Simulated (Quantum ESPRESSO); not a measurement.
# Carriers in AgBr, part 4 of 5

Wanted: the gap, valleys, effective masses and constant-relaxation-time transport of AgBr.

Quantum ESPRESSO 7.5; DFT LDA, scalar-relativistic, plane waves, PseudoDojo norm-conserving pseudopotentials.

So far, gap on the ground-state mesh (eV): step 2 (a first look on a coarse mesh) 0.375; step 3 (relaxation) 0.380. The relaxed cell has a = 5.583 Å (conventional setting).

The database entry behind the starting cell differs from later determinations by our own check (about 0.6 % short of the room-temperature cell), so it need not match the best structure at ambient conditions.

## Step 5: Band mesh and path

A mesh of 20×20×20 points at fixed density shows where the extrema lie and feeds the interpolation.

Contents of nscf.in:

```
&CONTROL
  verbosity = 'high'
  calculation = 'nscf'
  prefix      = 'x'
  outdir      = './tmp'
  pseudo_dir  = './pseudo'
/
&SYSTEM
  nbnd = 21
  ibrav       = 0
  nat         = 2
  ntyp        = 2
  ecutwfc     = 86.0
  occupations = 'fixed'
/
&ELECTRONS
  diago_full_acc = .true.
  diago_thr_init = 1.0d-9
  conv_thr         = 1.0d-12
  mixing_beta      = 0.7
  electron_maxstep = 100
/
ATOMIC_SPECIES
 Ag    107.8682  Ag.upf
 Br     79.9040  Br.upf
CELL_PARAMETERS angstrom
     0.000000000    2.791655800    2.791655800
     2.791655800    0.000000000    2.791655800
     2.791655800    2.791655800    0.000000000
ATOMIC_POSITIONS crystal
 Ag     0.000000000   0.000000000   0.000000000
 Br     0.500000000   0.500000000   0.500000000
K_POINTS automatic
 20 20 20 0 0 0
```

Command:

```bash
$ OMP_NUM_THREADS=1 mpirun -n 4 pw.x -nk 4 -in nscf.in > nscf.out
```

Log:

```text
[banner, memory and clock lines left out]
Program PWSCF v.7.5

     Atomic positions and unit cell read from directory:
     ./tmp/x.save/

     Message from routine setup:
     using ibrav=0 with symmetry is DISCOURAGED, use correct ibrav instead

     G-vector sticks info

     bravais-lattice index     =            0
     lattice parameter (alat)  =       7.4606  a.u.
     unit-cell volume          =     293.6380 (a.u.)^3
     number of atoms/cell      =            2
     number of atomic types    =            2
     number of electrons       =        26.00
     number of Kohn-Sham states=           21
     kinetic-energy cutoff     =      86.0000  Ry
     charge density cutoff     =     344.0000  Ry
     Exchange-correlation= SLA  PW   NOGX NOGC
                           (   1   4   0   0   0   0   0)

     celldm(1)=   7.460634  celldm(2)=   0.000000  celldm(3)=   0.000000
     celldm(4)=   0.000000  celldm(5)=   0.000000  celldm(6)=   0.000000

     crystal axes: (cart. coord. in units of alat)
               a(1) = (   0.000000   0.707107   0.707107 )
               a(2) = (   0.707107   0.000000   0.707107 )
               a(3) = (   0.707107   0.707107   0.000000 )

     reciprocal axes: (cart. coord. in units 2 pi/alat)
               b(1) = ( -0.707107  0.707107  0.707107 )
               b(2) = (  0.707107 -0.707107  0.707107 )
               b(3) = (  0.707107  0.707107 -0.707107 )

     PseudoPot. # 1 for Ag read from file:
     ./pseudo/Ag.upf
     Pseudo is Norm-conserving + core correction, Zval = 19.0
     Using radial grid of 1484 points,  6 beta functions with:
                l(1) =   0
                l(2) =   0
                l(3) =   1
                l(4) =   1
                l(5) =   2
                l(6) =   2

     PseudoPot. # 2 for Br read from file:
     ./pseudo/Br.upf
     Pseudo is Norm-conserving + core correction, Zval =  7.0
     Using radial grid of 1084 points,  6 beta functions with:
                l(1) =   0
                l(2) =   0
                l(3) =   1
                l(4) =   1
                l(5) =   2
                l(6) =   2

     atomic species   valence    mass     pseudopotential
     Ag               19.00   107.86820     Ag( 1.00)
     Br                7.00    79.90400     Br( 1.00)

     48 Sym. Ops., with inversion, found

   Cartesian axes

     site n.     atom                  positions (alat units)
         1        Ag     tau(   1) = (   0.0000000   0.0000000   0.0000000  )
         2        Br     tau(   2) = (   0.7071068   0.7071068   0.7071068  )

   Crystallographic axes

     site n.     atom                  positions (cryst. coord.)
         1        Ag     tau(   1) = (  0.0000000  0.0000000  0.0000000  )
         2        Br     tau(   2) = (  0.5000000  0.5000000  0.5000000  )

     number of k points=   256
                       cart. coord. in units 2pi/alat
        k(    1) = (   0.0000000   0.0000000   0.0000000), wk =   0.0002500
        k(    2) = (   0.0353553   0.0353553  -0.0353553), wk =   0.0020000
        k(    3) = (   0.0707107   0.0707107  -0.0707107), wk =   0.0020000
        k(    4) = (   0.1060660   0.1060660  -0.1060660), wk =   0.0020000
        k(    5) = (   0.1414214   0.1414214  -0.1414214), wk =   0.0020000
        k(    6) = (   0.1767767   0.1767767  -0.1767767), wk =   0.0020000
        [...]

                       cryst. coord.
        k(    1) = (   0.0000000   0.0000000   0.0000000), wk =   0.0002500
        k(    2) = (  -0.0000000  -0.0000000   0.0500000), wk =   0.0020000
        k(    3) = (  -0.0000000  -0.0000000   0.1000000), wk =   0.0020000
        k(    4) = (   0.0000000   0.0000000   0.1500000), wk =   0.0020000
        k(    5) = (  -0.0000000  -0.0000000   0.2000000), wk =   0.0020000
        k(    6) = (   0.0000000   0.0000000   0.2500000), wk =   0.0020000
        [...]

     Dense  grid:    31415 G-vectors     FFT dimensions: (  45,  45,  45)

     Dynamical RAM for                 wfc:       1.27 MB

     Dynamical RAM for     wfc (w. buffer):       1.27 MB

     Dynamical RAM for           str. fact:       0.96 MB

     Dynamical RAM for           local pot:       0.00 MB

     Dynamical RAM for          nlocal pot:       2.17 MB

     Dynamical RAM for                qrad:       2.98 MB

     Dynamical RAM for          rho,v,vnew:       3.52 MB

     Dynamical RAM for           G-vectors:       2.04 MB

     Dynamical RAM for          h,s,v(r/c):       0.08 MB

     Dynamical RAM for          <psi|beta>:       0.01 MB

     Dynamical RAM for                 psi:       2.53 MB

     Dynamical RAM for                hpsi:       2.53 MB

     Dynamical RAM for      wfcinit/wfcrot:       2.54 MB

     The potential is recalculated from file :
     ./tmp/x.save/charge-density

     Starting wfcs are   14 randomized atomic wfcs +    7 random wfcs

     Band Structure Calculation
     Davidson diagonalization with overlap

     Computing kpt #:     1  of    64 on this pool

     Computing kpt #:     2  of    64 on this pool

     Computing kpt #:     3  of    64 on this pool

     Computing kpt #:     4  of    64 on this pool

     Computing kpt #:     5  of    64 on this pool

     Computing kpt #:     6  of    64 on this pool

     Computing kpt #:     7  of    64 on this pool

     Computing kpt #:     8  of    64 on this pool

     Computing kpt #:     9  of    64 on this pool

     Computing kpt #:    10  of    64 on this pool

     Computing kpt #:    11  of    64 on this pool

     Computing kpt #:    12  of    64 on this pool

     Computing kpt #:    13  of    64 on this pool

     Computing kpt #:    14  of    64 on this pool

     Computing kpt #:    15  of    64 on this pool

     Computing kpt #:    16  of    64 on this pool

[...]
Computing kpt #:    57  of    64 on this pool

     Computing kpt #:    58  of    64 on this pool

     Computing kpt #:    59  of    64 on this pool

     Computing kpt #:    60  of    64 on this pool

     Computing kpt #:    61  of    64 on this pool

     Computing kpt #:    62  of    64 on this pool

     Computing kpt #:    63  of    64 on this pool

     Computing kpt #:    64  of    64 on this pool

     ethr =  1.00E-09,  avg # of iterations = 24.2

     End of band structure calculation

          k = 0.0000 0.0000 0.0000 (  3839 PWs)   bands (ev):

   -80.9281 -44.5218 -44.5218 -44.5218  -6.3251   6.1413   6.1413   6.1413
     6.1440   6.1440   7.1487   7.1487   7.1487   9.7720  19.2362  19.2362
    19.2362  20.1292  21.2764  21.2764  21.2764

          k = 0.0354 0.0354-0.0354 (  3891 PWs)   bands (ev):

   -80.9281 -44.5218 -44.5218 -44.5218  -6.3124   6.0423   6.0423   6.0916
     6.1505   6.1505   7.0277   7.2641   7.2641   9.9661  18.7997  19.2038
    19.2038  20.4425  20.9224  20.9224  21.3993

          k = 0.0707 0.0707-0.0707 (  3903 PWs)   bands (ev):

   -80.9281 -44.5220 -44.5218 -44.5218  -6.2750   5.8218   5.8218   5.8981
     6.1766   6.1766   6.8163   7.5260   7.5260  10.4378  18.1072  19.0318
    19.0318  20.4740  20.4740  20.6140  21.9554

          k = 0.1061 0.1061-0.1061 (  3912 PWs)   bands (ev):

   -80.9281 -44.5224 -44.5219 -44.5219  -6.2157   5.5240   5.5737   5.5737
     6.2176   6.2176   6.7035   7.8402   7.8402  11.0238  17.4295  18.6057
    18.6057  20.3419  20.3419  20.5650  22.8355

     [... levels at further points cut ...]
          k =-0.7071 0.3536 0.0000 (  3972 PWs)   bands (ev):

   -80.9280 -44.5236 -44.5236 -44.5229  -5.6729   4.5539   4.7824   4.7824
     6.6598   6.6985   6.7510   6.7510   7.5286  13.1223  16.3348  16.9225
    16.9225  22.4143  22.4143  24.4639  25.6992

     highest occupied, lowest unoccupied level (ev):     9.3917    9.7720

     XML data file, pseudopotentials, collected wavefunctions
```

Run time: 46 s. Hardware: 4 MPI ranks of Arm Neoverse V1, shared host; peak memory 0.08 GiB; 3 min of CPU time.

This step gave:

| Property | Result |
| --- | --- |
| gap on the band mesh | 0.3804 eV |

## Step 6: Bands along a path

Eigenvalues along a path through the zone show the dispersion between the points of the mesh.

A path through the symmetry points, for the eye.

bands.in, as its differences from nscf.in of step 5:

```diff
@@ -2,3 +2,3 @@
   verbosity = 'high'
-  calculation = 'nscf'
+  calculation = 'bands'
   prefix      = 'x'
@@ -32,3 +32,12 @@
  Br     0.500000000   0.500000000   0.500000000
-K_POINTS automatic
- 20 20 20 0 0 0
+K_POINTS crystal
+ 50
+   0.000000000  0.000000000  0.000000000 1
+   0.062500000  0.000000000  0.062500000 1
+   0.125000000  0.000000000  0.125000000 1
+   0.187500000  0.000000000  0.187500000 1
+   0.250000000  0.000000000  0.250000000 1
+   0.312500000  0.000000000  0.312500000 1
+   0.375000000  0.000000000  0.375000000 1
+   0.437500000  0.000000000  0.437500000 1
+      [... 42 more points cut here ...]
```

Command:

```bash
$ OMP_NUM_THREADS=1 mpirun -n 4 pw.x -nk 4 -in bands.in > bands.out
```

Log:

```text
[banner, memory and clock lines left out]
Program PWSCF v.7.5

     Atomic positions and unit cell read from directory:
     ./tmp/x.save/

     Message from routine setup:
     using ibrav=0 with symmetry is DISCOURAGED, use correct ibrav instead

     G-vector sticks info

     bravais-lattice index     =            0
     lattice parameter (alat)  =       7.4606  a.u.
     unit-cell volume          =     293.6380 (a.u.)^3
     number of atoms/cell      =            2
     number of atomic types    =            2
     number of electrons       =        26.00
     number of Kohn-Sham states=           21
     kinetic-energy cutoff     =      86.0000  Ry
     charge density cutoff     =     344.0000  Ry
     Exchange-correlation= SLA  PW   NOGX NOGC
                           (   1   4   0   0   0   0   0)

     celldm(1)=   7.460634  celldm(2)=   0.000000  celldm(3)=   0.000000
     celldm(4)=   0.000000  celldm(5)=   0.000000  celldm(6)=   0.000000

     crystal axes: (cart. coord. in units of alat)
               a(1) = (   0.000000   0.707107   0.707107 )
               a(2) = (   0.707107   0.000000   0.707107 )
               a(3) = (   0.707107   0.707107   0.000000 )

     reciprocal axes: (cart. coord. in units 2 pi/alat)
               b(1) = ( -0.707107  0.707107  0.707107 )
               b(2) = (  0.707107 -0.707107  0.707107 )
               b(3) = (  0.707107  0.707107 -0.707107 )

     PseudoPot. # 1 for Ag read from file:
     ./pseudo/Ag.upf
     Pseudo is Norm-conserving + core correction, Zval = 19.0
     Using radial grid of 1484 points,  6 beta functions with:
                l(1) =   0
                l(2) =   0
                l(3) =   1
                l(4) =   1
                l(5) =   2
                l(6) =   2

     PseudoPot. # 2 for Br read from file:
     ./pseudo/Br.upf
     Pseudo is Norm-conserving + core correction, Zval =  7.0
     Using radial grid of 1084 points,  6 beta functions with:
                l(1) =   0
                l(2) =   0
                l(3) =   1
                l(4) =   1
                l(5) =   2
                l(6) =   2

     atomic species   valence    mass     pseudopotential
     Ag               19.00   107.86820     Ag( 1.00)
     Br                7.00    79.90400     Br( 1.00)

     48 Sym. Ops., with inversion, found

   Cartesian axes

     site n.     atom                  positions (alat units)
         1        Ag     tau(   1) = (   0.0000000   0.0000000   0.0000000  )
         2        Br     tau(   2) = (   0.7071068   0.7071068   0.7071068  )

   Crystallographic axes

     site n.     atom                  positions (cryst. coord.)
         1        Ag     tau(   1) = (  0.0000000  0.0000000  0.0000000  )
         2        Br     tau(   2) = (  0.5000000  0.5000000  0.5000000  )

     number of k points=    50
                       cart. coord. in units 2pi/alat
        k(    1) = (   0.0000000   0.0000000   0.0000000), wk =   0.0400000
        k(    2) = (   0.0000000   0.0883883   0.0000000), wk =   0.0400000
        k(    3) = (   0.0000000   0.1767767   0.0000000), wk =   0.0400000
        k(    4) = (  -0.0000000   0.2651650   0.0000000), wk =   0.0400000
        k(    5) = (   0.0000000   0.3535534   0.0000000), wk =   0.0400000
        k(    6) = (   0.0000000   0.4419417  -0.0000000), wk =   0.0400000
        [...]

                       cryst. coord.
        k(    1) = (   0.0000000   0.0000000   0.0000000), wk =   0.0400000
        k(    2) = (   0.0625000   0.0000000   0.0625000), wk =   0.0400000
        k(    3) = (   0.1250000   0.0000000   0.1250000), wk =   0.0400000
        k(    4) = (   0.1875000   0.0000000   0.1875000), wk =   0.0400000
        k(    5) = (   0.2500000   0.0000000   0.2500000), wk =   0.0400000
        k(    6) = (   0.3125000   0.0000000   0.3125000), wk =   0.0400000
        [...]

     Dense  grid:    31415 G-vectors     FFT dimensions: (  45,  45,  45)

     Dynamical RAM for                 wfc:       1.27 MB

     Dynamical RAM for     wfc (w. buffer):       1.27 MB

     Dynamical RAM for           str. fact:       0.96 MB

     Dynamical RAM for           local pot:       0.00 MB

     Dynamical RAM for          nlocal pot:       2.17 MB

     Dynamical RAM for                qrad:       2.98 MB

     Dynamical RAM for          rho,v,vnew:       3.52 MB

     Dynamical RAM for           G-vectors:       2.04 MB

     Dynamical RAM for          h,s,v(r/c):       0.08 MB

     Dynamical RAM for          <psi|beta>:       0.01 MB

     Dynamical RAM for                 psi:       2.53 MB

     Dynamical RAM for                hpsi:       2.53 MB

     Dynamical RAM for      wfcinit/wfcrot:       2.54 MB

     The potential is recalculated from file :
     ./tmp/x.save/charge-density

     Starting wfcs are   14 randomized atomic wfcs +    7 random wfcs

     Band Structure Calculation
     Davidson diagonalization with overlap

     Computing kpt #:     1  of    13 on this pool

     Computing kpt #:     2  of    13 on this pool

     Computing kpt #:     3  of    13 on this pool

     Computing kpt #:     4  of    13 on this pool

     Computing kpt #:     5  of    13 on this pool

     Computing kpt #:     6  of    13 on this pool

     Computing kpt #:     7  of    13 on this pool

     Computing kpt #:     8  of    13 on this pool

     Computing kpt #:     9  of    13 on this pool

     Computing kpt #:    10  of    13 on this pool

     Computing kpt #:    11  of    13 on this pool

     Computing kpt #:    12  of    13 on this pool

     Computing kpt #:    13  of    13 on this pool

     ethr =  1.00E-09,  avg # of iterations = 21.6

     End of band structure calculation

          k = 0.0000 0.0000 0.0000 (  3839 PWs)   bands (ev):

   -80.9281 -44.5218 -44.5218 -44.5218  -6.3251   6.1413   6.1413   6.1413
     6.1440   6.1440   7.1487   7.1487   7.1487   9.7720  19.2362  19.2362
    19.2362  20.1292  21.2764  21.2764  21.2764

          k = 0.0000 0.0884 0.0000 (  3911 PWs)   bands (ev):

   -80.9281 -44.5219 -44.5218 -44.5218  -6.2988   5.7995   6.0969   6.0969
     6.1275   6.1515   7.1860   7.1860   7.2537  10.1742  18.6899  19.0493
    19.0493  19.8921  20.8347  21.6532  21.6532

          k = 0.0000 0.1768 0.0000 (  3919 PWs)   bands (ev):

   -80.9281 -44.5222 -44.5219 -44.5219  -6.2248   5.1798   5.9994   5.9994
     6.0884   6.1729   7.2562   7.2562   7.3724  11.1276  17.9942  18.0670
    18.7651  18.7651  22.0053  22.5031  22.5031

          k =-0.0000 0.2652 0.0000 (  3935 PWs)   bands (ev):

   -80.9280 -44.5226 -44.5221 -44.5221  -6.1170   4.6265   5.9071   5.9071
     6.0300   6.2050   7.2897   7.2897   7.4440  12.1840  16.5192  17.4116
    18.6501  18.6501  23.0024  23.3701  23.5349

     [... levels at further points cut ...]
          k = 0.0000 0.7071 0.0000 (  3984 PWs)   bands (ev):

   -80.9280 -44.5244 -44.5229 -44.5229  -5.7189   4.4084   5.7859   6.0867
     6.0867   6.3440   6.6594   6.6594   6.8189  10.5496  16.1925  18.5868
    20.6132  20.6132  24.5108  24.5108  25.0376

     XML data file, pseudopotentials, collected wavefunctions
```

The job ended after 9.3 s (4 MPI ranks; peak memory 0.09 GiB; 37 s of CPU time).

The electronic bands at the labelled points (eV, zero at the Fermi or highest occupied level of the dense run; v1 is the highest filled band, c1 the lowest empty one):

```csv
point,v4,v3,v2,v1,c1,c2
Γ,-3.25,-2.24,-2.24,-2.24,0.38,9.85
X,-3.05,-2.73,-2.73,-2.57,1.16,6.80
U,-2.80,-2.54,-2.33,-1.44,2.68,6.67
jump to K,-2.80,-2.54,-2.33,-1.44,2.68,6.67
Γ,-3.25,-2.24,-2.24,-2.24,0.38,9.85
L,-2.86,-2.47,0.00,0.00,3.26,6.42
W,-2.69,-2.64,-2.64,-1.86,3.73,6.94
X,-3.05,-2.73,-2.73,-2.57,1.16,6.80
```

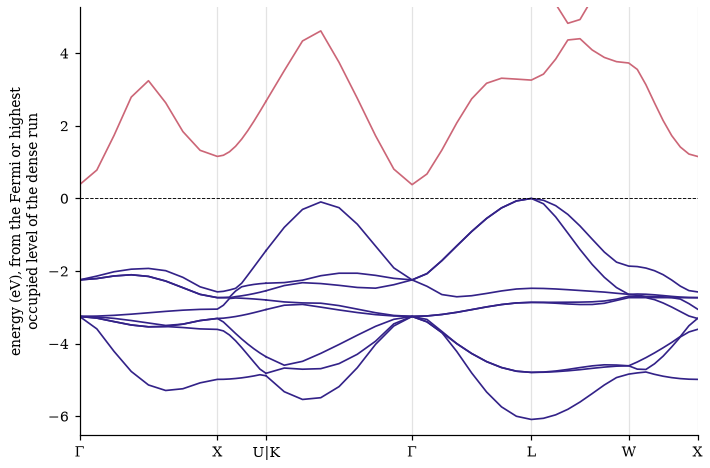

Electronic bands along the path; lines of filled and empty bands in two colours.

On this path the gap is indirect, 0.38 eV, with the valence top at L and the conduction bottom at Γ. The least direct gap is 2.62 eV.

(Part 4 of 5 ends here.)

[Launcher and loader lines and one remark on files are left out of these logs.]

[Logs are printed without paths, hosts, clocks, repeated set-up lines and the standing remarks that a program may print on its own settings, such as how far it seeks lower states.]

[Hosts, paths, dates, database ids (printed as entryN), source tags and the programs' standing remarks are cut or masked in the printed files.]
